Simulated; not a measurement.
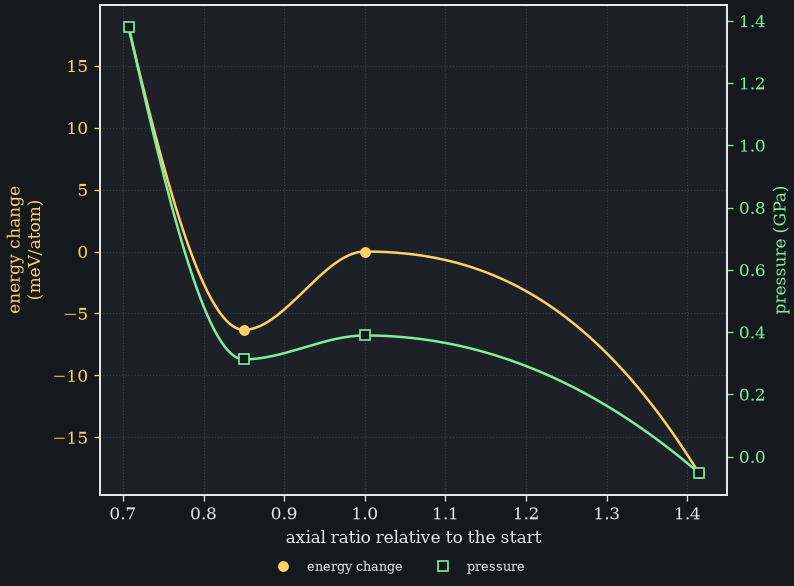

The plot gives the computed energy change and pressure against relative axial ratio for In, space group Im-3m (No. 229).

The given structure:
```xyz
1
Lattice="-1.8825 1.8825 1.8825 1.8825 -1.8825 1.8825 1.8825 1.8825 -1.8825" Properties=species:S:1:pos:R:3 pbc="T T T"
In    0.0000    0.0000    0.0000
```

Calculation: deformation of a crystal at fixed volume, lengths along the axis scaled against those across it, fractional coordinates fixed, by plane-wave density functional theory with PAW datasets, free energies less that of the undisturbed cell, pressure positive in compression; scalar-relativistic. Level: r2SCAN, no spin polarisation.

- wave cutoff: 500 eV
- k mesh: 20×20×20
- occupations: Fermi–Dirac
- smearing width: 0.4 eV
- k shift: (0, 0, 0) (mesh steps)
- start: as given
- path: tetragonal
- axis direction: (0, 0, 1) (Cartesian unit vector)

> At which relative axial ratio is the energy change least?

The lowest computed point is at relative axial ratio 1.414 (−17.85 meV/atom), at the edge of the range, so the minimum may lie beyond it; there is a further local minimum at 0.850 (−6.32 meV/atom); the curve passes over a maximum at 1.000 (0.00 meV/atom).

> Read off the course of the pressure.

It goes from 1.380 GPa at relative axial ratio 0.707 to −0.052 GPa at 1.414, not monotonically.

Keep in mind: reference crystal is not relaxed; wide smearing.

Time and hardware: 4 of the runs behind this (r2SCAN single point) needed 15 to 46 s of wall time each, on one thread of Arm Neoverse N1. Launch command: `dft run input.yaml --threads 1 --pin off --max-ram 1536MiB --backend cpu --events-out ev --progress --plain --runs-dir out`. The hosts were shared, and the program was a development build.
